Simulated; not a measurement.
**Run report: LiH, single-point calculation**

The run: single-point calculation of LiH (2 atoms in the cell). Method and program: DFT, PBE, plane waves, PAW, no spin polarisation.

The structure derives from an entry of the Crystallography Open Database. Figures and captions count atoms from 1; the log counts them from 0 in places.

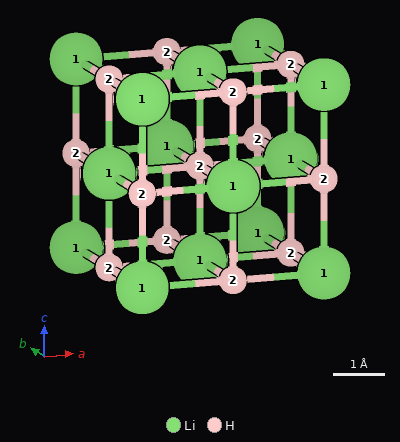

**Figure 1.** The structure as given in the input (ball-and-stick view of the cell 4 times as large as that of the calculation, set on its symmetry axes, seen slightly off an axis; atoms are numbered from 1 in the order of the input). Near neighbours in the crystal (not all of them lie inside the picture): Li has 6 H at 1.92 Å; H has 6 Li at 1.92 Å.

**The input**
```yaml
crystal:
  lattice:
    - [0.0, 1.9198248638, 1.9198248638]
    - [1.9198248638, 0.0, 1.9198248638]
    - [1.9198248638, 1.9198248638, 0.0]
  atoms:
    - { symbol: Li, position: [0.0, 0.0, 0.0] }
    - { symbol: H, position: [0.5, 0.5, 0.5] }
basis:
  ecutwfc: 420
kpoints:
  mp_grid: { grid: [10, 10, 10] }
hamiltonian:
  xc: pbe
scf:
  occupations: { method: gaussian, width: 0.02 }
  lower_state_search: "off"
  initial_density: { chi_scale: 0.0 }
output:
  forces: true
  eigenvalues: true
  stress: true
```

Machine: 1 thread of Arm Neoverse V2, 24 GiB of memory available, shared host.

Launched with:
```bash
dft run input.yaml --threads 1 --pin off --max-ram 2560MiB --backend cpu --events-out ev --progress --plain --runs-dir out
```

**The program's output**
```
Engine: dft, aarch64-unknown-linux-gnu
Pseudopotentials: kind: paw
Pseudopotential: Li, paw, valence charge 3, recommended cutoff 420 eV (normal), Li.paw
Pseudopotential: H, paw, valence charge 1, recommended cutoff 420 eV (normal), H.paw
Functional definition: PBE
  parameter kappa = 0.804
  parameter beta = 0.06672455060314922
  exchange = pbe_x(kappa = kappa, mu = beta*pi^2/3)
  correlation = pbe_c(beta = beta)
Crystal: 2 atoms, lattice volume = 14.152 Å³
Basis set: ecut = 420 eV, 283 PW (Γ), exchange–correlation on 40×40×40 points (8 copies of the dense FFT grid, shifted against one another)
Bands: 6, of which v1, the nominal top of the filled ones, is band 2 counted from 1 (1 counted from 0)
Symmetry: 48 space group operations
Space group: Fm-3m (ITA 225), of the structure as read, at distance tolerance 2.4e-5 Å
k-points: 47 of 1000
Non-local potential: Li, projectors of the file, l = 0: 3, l = 1: 2, l = 2: 1
Non-local potential: H, projectors of the file, l = 0: 2, l = 1: 1
PAW form: soft (Blöchl's): semilocal exchange-correlation on the pseudo side does not see the compensation charge
PAW one-centre angular grid: Li, 110 points (default); XC on 64 Gauss nodes
PAW one-centre angular grid: H, 110 points (default); XC on 64 Gauss nodes
Initial density: superposition of atomic densities (chi_scale 0, normalization cell)
Initial wavefunctions: pseudopotential atomic-orbital guess
Functional: x = pbe(κ = 0.804, μ = 0.2195149727645171), c = pbe(β = 0.06672455060314922)
SCF iter   1: F=—  HF=-221.612882 eV  |F-HF|=—  |Δ(HF+E_count)|=         —  Δρ=7.52e-2  dr2=6.87e-1  ethr=3.10e-3  ⟨swp⟩=4.9  Hψ=2234  notcnv=0
preconditioner: auto → none  [insulator: Δε(μ)=3.649 eV  Ē_g=15.746 eV  σ=0.020 eV  W_gap=1.00  n_scr=0 (ndim 8)  ℏωp=14.0 eV  f_vac=0.000  D(μ)=0.00/eV (n_scr^D=0)  ε∞_Penn≈1.8]
SCF iter   2: F=—  HF=-221.387350 eV  |F-HF|=—  |Δ(HF+E_count)|=   2.26e-1  Δρ=2.46e-2  dr2=8.01e-2  ethr=3.10e-3  ⟨swp⟩=2.0  Hψ=834  notcnv=0
SCF iter   3: F=—  HF=-221.359956 eV  |F-HF|=—  |Δ(HF+E_count)|=   2.74e-2  Δρ=2.07e-3  dr2=2.05e-4  ethr=2.00e-3  ⟨swp⟩=2.6  Hψ=476  notcnv=0
SCF iter   4: F=—  HF=-221.360171 eV  |F-HF|=—  |Δ(HF+E_count)|=   2.15e-4  Δρ=1.20e-4  dr2=1.98e-6  ethr=5.12e-6  ⟨swp⟩=2.7  Hψ=549  notcnv=0
SCF iter   5: F=—  HF=-221.360162 eV  |F-HF|=—  |Δ(HF+E_count)|=   9.29e-6  Δρ=8.26e-6  dr2=3.29e-9  ethr=2.50e-9  ⟨swp⟩=5.0  Hψ=1417  notcnv=0
SCF iter   6: F=-221.360162 eV  HF=-221.360162 eV  |F-HF|=4.21e-11  |Δ(HF+E_count)|=   2.87e-9  Δρ=7.86e-7  dr2=3.37e-11  ethr=8.21e-11  ⟨swp⟩=1.0  Hψ=799  notcnv=0
SCF 1 converged in 6 iterations: F = -221.360162 eV  dr2 = 3.37e-11
  greatest PAW one-centre occupation: 1.000 electrons in one spin orbital (limit 2), on the Li atom at site 0 (counted from 0), in its partial waves of l = 0
```

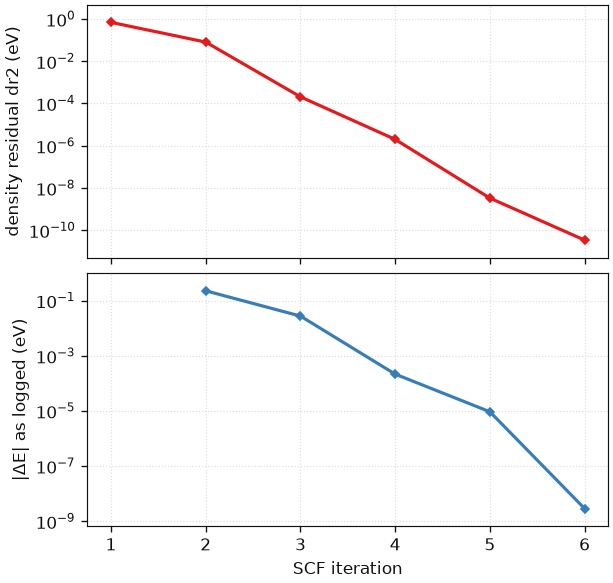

**Figure 2.** Convergence of the self-consistent field: density residual dr2 and size of the energy change against the SCF iteration. The residual falls at every step.

```
SCF converged after 6 iterations
Free energy (F): -221.360162 eV
Harris-Foulkes:  -221.360162 eV  (|F-HF|=4.21e-11)
Internal energy: -221.360162 eV  (E = F + TS)
E sigma→0 (E₀):  -221.360162 eV
Fermi energy:    2.909155 eV
--- Per-component energies (eV) ---
  E_band       = -87.616352
  E_kinetic    = 37.114269
  E_local      = -119.746950  (includes V_loc(G=0)·N_el)
  E_nonlocal   = -31.586217
  E_hartree    = 33.346782
  E_xc         = -20.655549
  E_vxc        = -26.689152  (∫ρ·V_xc dr)
  E_paw        = -21.599122  (= ΣΔE_a)
  E_vpaw       = -13.400687  (= ΣTr[D̂ρ^β])
  E_aug_tail   = -0.001174  (compensation charges beyond the density's cutoff)
  E_ewald      = -98.232201
  E_smearing   = -0.000000  (= −TS)
  E_closure    = -0.000000  (closes the sum)
  Σ components = -221.360162   (vs F -221.360162, Δ=0.00e0)
--- Forces (eV/Å), atoms counted from 1 ---
  atom   1  Li    -0.00000000     0.00000000     0.00000000
  atom   2  H      0.00000000    -0.00000000    -0.00000000
  max |Σ_I F_I| component: 1.31e-30 eV/Å
--- Stress (GPa, compression-positive) ---
        5.746684      -0.000000       0.000000
        0.000000       5.746684       0.000000
        0.000000       0.000000       5.746684
  P = ⅓ Tr σ = 5.7467 GPa (57.467 kbar)
--- Band table (eV; the first three rows and the last of 47) ---
  k-point 0: bands = ["-42.7055", "-4.4664", "19.3119", "20.7195", "20.7195", "20.7195"]
  k-point 1: bands = ["-42.6983", "-4.2833", "17.4222", "19.8198", "20.2787", "20.2787"]
  k-point 2: bands = ["-42.6795", "-3.7466", "13.7175", "18.4895", "19.5789", "19.5789"]
  k-point 46: bands = ["-42.6074", "1.1981", "5.9467", "7.9291", "14.2124", "20.5933"]
```

**Key numbers**

- outcome: converged
- space group (tolerance 0.01 Å): Fm-3m (225)
- electrons treated: 4
- free energy: −221.3602 eV
- Fermi energy: 2.909 eV
- gap on the k-point mesh: 2.87 eV
- pressure: 5.75 GPa
- largest force (length of the vector): under 0.001 eV/Å
- peak memory: 0.22 GiB

Settings chosen away from the usual ones: scf.lower_state_search set to off; scf.initial_density.chi_scale set to 0.0. The cell is under a pressure of 5.7 GPa at this level, so it is not at its equilibrium volume.

Run time: the run behind this (2 atoms in its input) took 0.46 s of wall time on one thread of Arm Neoverse V2. The machine was shared, and the program was a development build.
